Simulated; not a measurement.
**SiAsH5 (singlet): correlated methods under varied settings at a displaced geometry (v1)**

What do other methods and options give for SiAsH5 (singlet) at this geometry, and how long do they take?

The runs use an electronic-structure code, Gaussian basis; the settings change from run to run.

12 further runs of the same task are left out: 5 that didn't finish, 7 set aside as unsound or not needed. Runs told in other sessions of the task aren't counted.

### 1 What is computed

The geometry is a PBE0/def2-TZVP stationary point (not a proven minimum) with its atoms shifted at random (size 0.040 Å). No spin-orbit coupling is included. The filled d shell of As may be among the frozen orbitals whatever the setting's name suggests.

7 atoms, charge 0, spin multiplicity 1.

Atoms are counted from 1 here; the program's logs count them from 0.

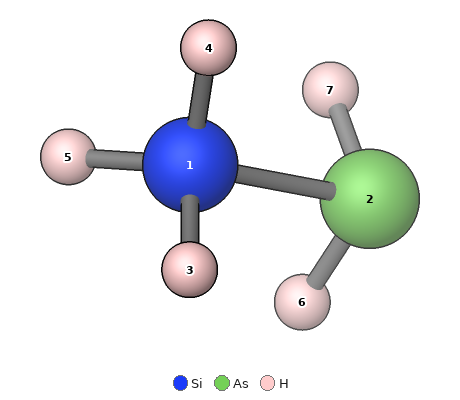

The structure; silicon blue, arsenic green, hydrogen pink; atoms are numbered from 1 in the order of the file.

### 2 CCSDT on RHF/STO-3G

The input, in.yaml:

```yaml
crystal:
  periodic: [false, false, false]
  atoms:
    - {symbol: Si, position_ang: [-0.026846, 0.010722, 1.681737]}
    - {symbol: As, position_ang: [0.039371, -0.005421, -0.694972]}
    - {symbol: H, position_ang: [0.737247, -1.154691, 2.112139]}
    - {symbol: H, position_ang: [0.634468, 1.199656, 2.141941]}
    - {symbol: H, position_ang: [-1.503721, 0.007254, 2.159599]}
    - {symbol: H, position_ang: [-1.046107, -1.103300, -0.811640]}
    - {symbol: H, position_ang: [-1.000353, 1.155241, -0.804129]}
basis:
  gaussian: {orbitals: STO-3G}
magnetization: {spin_polarized: false}
correlation: {method: ccsdt, electrons: valence, diis_vectors: 1}
scf: {lower_state_search: full}
```

On the command line:

```
dft run in.yaml --threads 1 --pin off --events-out ev --progress --plain --max-ram 2393MiB
```

Standard output, shortened:

```text
Functional definition: HF
  name "HF"
  cite "Fock, Z. Phys. 61, 126 (1930) doi:10.1007/BF01340294"
  parent pbe
[...]
475 factors; integrals over basis functions are off by at most 4.0e-8 eV
[...]
mean field -67968.41262533 eV, -2497.7930933360 hartree, gradient 9.0e-6 eV, S^2 0.000000; 1 other end points of the search recorded, 0 dependent functions left out
14 core orbitals not correlated: weight in the atoms' cores, before any rotation towards them, 1.000 or more for the frozen orbitals, at most 0.000 for the correlated occupied ones
reference -67968.41262533 eV, -2497.7930933360 hartree; 12, 12 occupied and 6, 6 virtual orbitals, 475 factors
second order -2.08664645 eV of doubles, -0.00000000 eV of singles
cycle   1  -2.72912069 eV  change   -6.4e-1 eV  update   7.1e-2
[...]
cycle  16  -3.11999434 eV  change   -9.6e-7 eV  update   9.3e-7
Total energy: -67971.53261966 eV, -2497.9077510131 hartree
```

It took 1 s on 1 thread of Arm Neoverse V1, shared host.

From the report: correlation -3.1200 eV; T1 0.004; largest double amplitude 0.07.

### 3 HF/def2-SVP

in.yaml: that of step 2 with these lines changed.

```diff
@@ -11,5 +11,5 @@
 basis:
-  gaussian: {orbitals: STO-3G}
+  gaussian: {orbitals: def2-SVP, point_charges: [{charge: 1.00, position_ang: [3.579, 0.618, 0.120]}]}
 magnetization: {spin_polarized: false}
-correlation: {method: ccsdt, electrons: valence, diis_vectors: 1}
-scf: {lower_state_search: full}
+hamiltonian: {xc: hf}
+output: {forces: true, orbitals: {seedname: orbitals}}
```

The command is unchanged.

Standard output, shortened:

```text
Functional definition: HF
  name "HF"
  cite "Fock, Z. Phys. 61, 126 (1930) doi:10.1007/BF01340294"
  parent pbe
[...]
741 factors; integrals over basis functions are off by at most 1.0e-3 eV
[...]
mean field -68727.01430000 eV, -2525.6711906816 hartree, gradient 8.2e-5 eV, S^2 0.000000; 0 other end points of the search recorded, 0 dependent functions left out
[...]
reference -68727.01430000 eV, -2525.6711906816 hartree; 26, 26 occupied and 49, 49 virtual orbitals, 741 factors
Total energy: -68727.01430000 eV, -2525.6711906816 hartree
Atom 0 at    -0.026846     0.010722     1.681737 Å, force    -2.273776    -0.482696     0.041472 eV/Å
Atom 1 at     0.039371    -0.005421    -0.694972 Å, force    -1.344188     0.330456    -0.140173 eV/Å
Atom 2 at     0.737247    -1.154691     2.112139 Å, force     0.205614    -0.367349     0.270085 eV/Å
Atom 3 at     0.634468     1.199656     2.141941 Å, force     0.589141     0.844755     0.299116 eV/Å
Atom 4 at    -1.503721     0.007254     2.159599 Å, force     1.370706    -0.085765    -0.262802 eV/Å
Atom 5 at    -1.046107    -1.103300    -0.811640 Å, force     0.811417     0.482582    -0.033919 eV/Å
Atom 6 at    -1.000353     1.155241    -0.804129 Å, force     0.842276    -0.673542    -0.047092 eV/Å
Dipole moment:    -0.457017    -0.071262     0.168479 e Å
```

Wall time 1.4 s (1 thread of Arm Neoverse V1, shared host).

### 4 BCCD(T) on UHF/6-31G*

in.yaml: that of step 3 with these lines changed.

```diff
@@ -11,5 +11,4 @@
 basis:
-  gaussian: {orbitals: def2-SVP, point_charges: [{charge: 1.00, position_ang: [3.579, 0.618, 0.120]}]}
-magnetization: {spin_polarized: false}
-hamiltonian: {xc: hf}
-output: {forces: true, orbitals: {seedname: orbitals}}
+  gaussian: {orbitals: "6-31G*"}
+magnetization: {spin_polarized: true, initial_magnetization: 0}
+correlation: {method: bccd_t, electrons: outside_noble_gas}
```

Same command.

Standard output, shortened:

```text
Functional definition: HF
  name "HF"
  cite "Fock, Z. Phys. 61, 126 (1930) doi:10.1007/BF01340294"
  parent pbe
[...]
656 factors; integrals over basis functions are off by at most 1.0e-3 eV
[...]
mean field -68728.26045479 eV, -2525.7169860256 hartree, gradient 3.7e-6 eV, S^2 0.000000; 0 other end points of the search recorded, 0 dependent functions left out
19 core orbitals not correlated: weight in the atoms' cores, before any rotation towards them, 1.000 or more for the frozen orbitals, at most 0.000 for the correlated occupied ones
reference -68728.26045479 eV, -2525.7169860256 hartree; 7, 7 occupied and 38, 38 virtual orbitals, 656 factors
second order -4.88992063 eV of doubles, -0.00000000 eV of singles
cycle   1  -5.69645294 eV  change   -8.1e-1 eV  update   7.6e-2
[...]
cycle   9  -6.02622432 eV  change    1.5e-6 eV  update   4.8e-6
perturbative correction -0.16843832 eV, -0.0061899942 hartree
Total energy: -68734.45511743 eV, -2525.9446356786 hartree
```

It took 3.7 s on 1 thread of Arm Neoverse V1, shared host.

From the report: ⟨S²⟩ of the determinant 0.000 (pure singlet: 0.00); correlation -6.1947 eV; largest double amplitude 0.04.

### 5 CCSD(T) on UHF/cc-pVDZ

in.yaml: that of step 4 with these lines changed.

```diff
@@ -11,4 +11,5 @@
 basis:
-  gaussian: {orbitals: "6-31G*"}
+  gaussian: {orbitals: cc-pVDZ}
 magnetization: {spin_polarized: true, initial_magnetization: 0}
-correlation: {method: bccd_t, electrons: outside_noble_gas}
+correlation: {method: ccsd_t, electrons: outside_noble_gas}
+accuracy: high
```

Launched as before.

Standard output, shortened:

```text
Functional definition: HF
  name "HF"
  cite "Fock, Z. Phys. 61, 126 (1930) doi:10.1007/BF01340294"
  parent pbe
[...]
1607 factors; integrals over basis functions are off by at most 4.6e-9 eV
[...]
mean field -68735.97225488 eV, -2526.0003894516 hartree, gradient 1.8e-8 eV, S^2 0.000000; 0 other end points of the search recorded, 0 dependent functions left out
19 core orbitals not correlated: weight in the atoms' cores, before any rotation towards them, 1.000 or more for the frozen orbitals, at most 0.000 for the correlated occupied ones
reference -68735.97225488 eV, -2526.0003894516 hartree; 7, 7 occupied and 44, 44 virtual orbitals, 1607 factors
second order -6.04321611 eV of doubles, -0.00000000 eV of singles
cycle   1  -6.97352357 eV  change   -9.3e-1 eV  update   7.4e-2
[...]
cycle  19  -7.32251444 eV  change   1.4e-10 eV  update   1.7e-9
perturbative correction -0.18751515 eV, -0.0068910546 hartree
Total energy: -68743.48228447 eV, -2526.2763779484 hartree
```

It took 12 s on 1 thread of Arm Neoverse V1, shared host; peak memory 0.36 GiB.

From the report: ⟨S²⟩ of the determinant 0.000 (pure singlet: 0.00); correlation -7.5100 eV; T1 0.012; largest double amplitude 0.04.

### 6 CCSD on RHF/cc-pVDZ

in.yaml: that of step 5 with these lines changed.

```diff
@@ -12,4 +12,5 @@
   gaussian: {orbitals: cc-pVDZ}
-magnetization: {spin_polarized: true, initial_magnetization: 0}
-correlation: {method: ccsd_t, electrons: outside_noble_gas}
-accuracy: high
+magnetization: {spin_polarized: false}
+hamiltonian: {pseudopotentials: {relativity: scalar}}
+correlation: {method: ccsd, electrons: valence}
+output: {forces: true}
```

Same command.

Standard output, shortened:

```text
Functional definition: HF
  name "HF"
  cite "Fock, Z. Phys. 61, 126 (1930) doi:10.1007/BF01340294"
  parent pbe
[...]
727 factors; integrals over basis functions are off by at most 1.1e-3 eV
[...]
mean field -69278.72154722 eV, -2545.9460580561 hartree, gradient 1.7e-6 eV, S^2 0.000000; 0 other end points of the search recorded, 0 dependent functions left out
14 core orbitals not correlated: weight in the atoms' cores, before any rotation towards them, 1.000 or more for the frozen orbitals, at most 0.000 for the correlated occupied ones
reference -69278.72154722 eV, -2545.9460580561 hartree; 12, 12 occupied and 44, 44 virtual orbitals, 727 factors
second order -6.57189090 eV of doubles, -0.00000000 eV of singles
cycle   1  -7.45182410 eV  change   -8.8e-1 eV  update   7.5e-2
[...]
cycle   9  -7.81310509 eV  change    4.3e-6 eV  update   6.3e-6
[...]
Total energy: -69286.53465231 eV, -2546.2331843724 hartree
Relativity: scalar
Atom 0 at    -0.026846     0.010722     1.681737 Å, force    -1.709887    -0.339697    -0.473592 eV/Å
Atom 1 at     0.039371    -0.005421    -0.694972 Å, force    -0.691262     0.231772    -0.305229 eV/Å
Atom 2 at     0.737247    -1.154691     2.112139 Å, force     0.153383    -0.522995     0.350891 eV/Å
Atom 3 at     0.634468     1.199656     2.141941 Å, force     0.460999     0.907420     0.392527 eV/Å
Atom 4 at    -1.503721     0.007254     2.159599 Å, force     1.026559    -0.101264    -0.099971 eV/Å
Atom 5 at    -1.046107    -1.103300    -0.811640 Å, force     0.322509     0.379219     0.084988 eV/Å
Atom 6 at    -1.000353     1.155241    -0.804129 Å, force     0.437700    -0.554454     0.050387 eV/Å
Dipole moment:    -0.041776    -0.004581     0.095116 e Å
```

Wall time 8.5 s (1 thread of Arm Neoverse V1, shared host).

From the report: correlation -7.8131 eV; T1 0.010; largest double amplitude 0.04.

### 7 CISD/6-31G*

in.yaml: that of step 6 with these lines changed.

```diff
@@ -11,6 +11,3 @@
 basis:
-  gaussian: {orbitals: cc-pVDZ}
-magnetization: {spin_polarized: false}
-hamiltonian: {pseudopotentials: {relativity: scalar}}
-correlation: {method: ccsd, electrons: valence}
-output: {forces: true}
+  gaussian: {orbitals: "6-31G*"}
+correlation: {active_space: {ras: {orbitals: [12, 0, 38], electrons: 24, max_holes: 2, max_particles: 2}, fixed_orbitals: true}}
```

Launched as before.

Standard output:

```text
Functional definition: HF
  name "HF"
  cite "Fock, Z. Phys. 61, 126 (1930) doi:10.1007/BF01340294"
  parent pbe
  exchange = exact_x
  correlation = 0
656 factors; integrals over basis functions are off by at most 1.0e-3 eV
mean field evaluation 1: about -68727.4422 eV, gradient 1.1e1 eV
mean field evaluation 2: about -68727.4685 eV, gradient 1.2e1 eV
mean field evaluation 4: about -68728.2556 eV, gradient 9.9e-1 eV
mean field evaluation 8: about -68728.2605 eV, gradient 6.3e-5 eV
mean field -68728.26045479 eV, -2525.7169860256 hartree, gradient 5.7e-6 eV, S^2 0.000000; 0 other end points of the search recorded, 0 dependent functions left out
reference -68728.26045479 eV, -2525.7169860256 hartree; 26, 26 occupied and 38, 38 virtual orbitals, 656 factors
state -68737.26475798 eV, -2526.0478880642 hartree
Total energy: -68737.26475798 eV, -2526.0478880642 hartree
```

Wall time 18 s (1 thread of Arm Neoverse V1, shared host).

From the report: 301,645 determinants.

### 8 The runs in one table

Where basis and cores are those of an earlier RCCSDT(Q)/cc-pVDZ run (-68743.5214 eV), and the records show the same count of frozen orbitals and kind of state, the miss against it is given; a blank cell means that this couldn't be shown.

```
                               level         correlated  functions  energy (eV)  from RCCSDT(Q) (meV)   time
                 CCSDT on RHF/STO-3G            valence         32  -67971.5326                          1 s
 HF/def2-SVP (beside a point charge)                            75  -68727.0143                        1.4 s
               BCCD(T) on UHF/6-31G*  outside noble gas         64  -68734.4551                        3.7 s
              CCSD(T) on UHF/cc-pVDZ  outside noble gas         70  -68743.4823                  39.1   12 s
CCSD on RHF/cc-pVDZ (relativity set)            valence         70  -69286.5347                        8.5 s
                         CISD/6-31G*            valence         64  -68737.2648                         18 s
```

### 9 Outcome

| quantity | value |
| --- | --- |
| runs | 6 |
| quickest | CCSDT on RHF/STO-3G, 1 s |
| slowest | CISD/6-31G*, 18 s |

**Reading.** Total energies in different bases, with other cores or another treatment of relativity can't be set against each other. «valence» and «outside noble gas» are the program's key words; the logs give how many orbitals each freezes, and for Ga to Kr the 3d shell needn't follow the word's plain sense. CISD/6-31G* took 18 times as long as CCSDT on RHF/STO-3G; the jobs differ in more than the method.
